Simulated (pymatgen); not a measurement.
# KCrF₃ seen with X-rays and with neutrons

KCrF₃, cubic, space group Pm3̄m (No. 221); a = 4.220 Å (computed by DFT). Both patterns were computed from this one structure by kinematic theory, for X-rays of 0.4138 Å and neutrons of 2.0775 Å (nuclear scattering alone). The axis d doesn’t depend on the wavelength, so lines of the same planes stand at the same place.

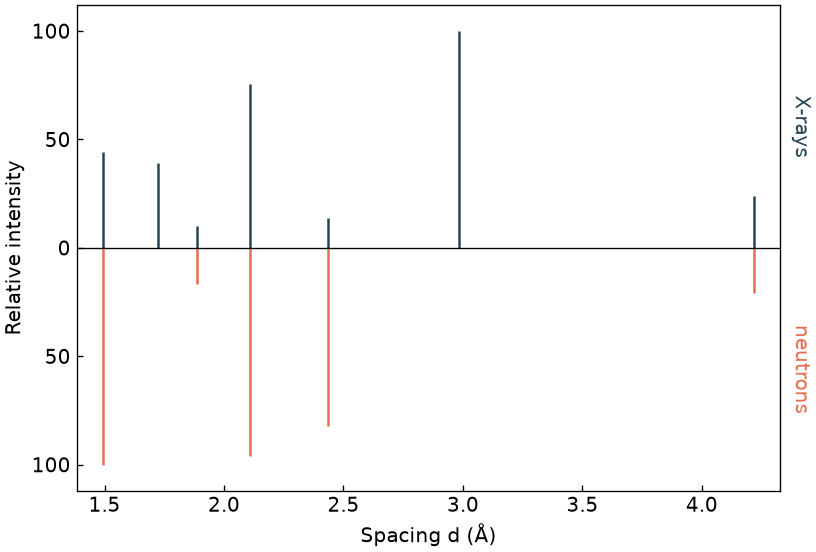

In the range that both cover, (110) (d = 2.984 Å) is the strongest line with X-rays and (220) (d = 1.492 Å) with neutrons. (111) goes from 14 % with X-rays to 82 % with neutrons. X-rays scatter from electrons, so Cr with 24 of them outweighs F with 9, and the atoms' scattering falls off towards small d. Neutrons scatter from nuclei, without such a fall-off, and with scattering lengths that have nothing to do with the number of electrons: 3.6 fm for Cr, 3.7 fm for K and 5.7 fm for F. The X-ray pattern was computed with B factors of 0.5 to 0.6 Å², the neutron pattern with B factors of 1.0 to 1.4 Å². Both patterns are scaled to their strongest line in the range shown; lines under about 2 % are missing. Whether KCrF₃ takes this structure at room conditions isn't tested here.

Run times and hardware (pymatgen, KCrF3), all on 1 thread of Arm Neoverse V1, shared host:

| run | wall time |
| --- | --- |
| X-ray powder pattern | 1.5 s |
| neutron powder pattern | 1.5 s |
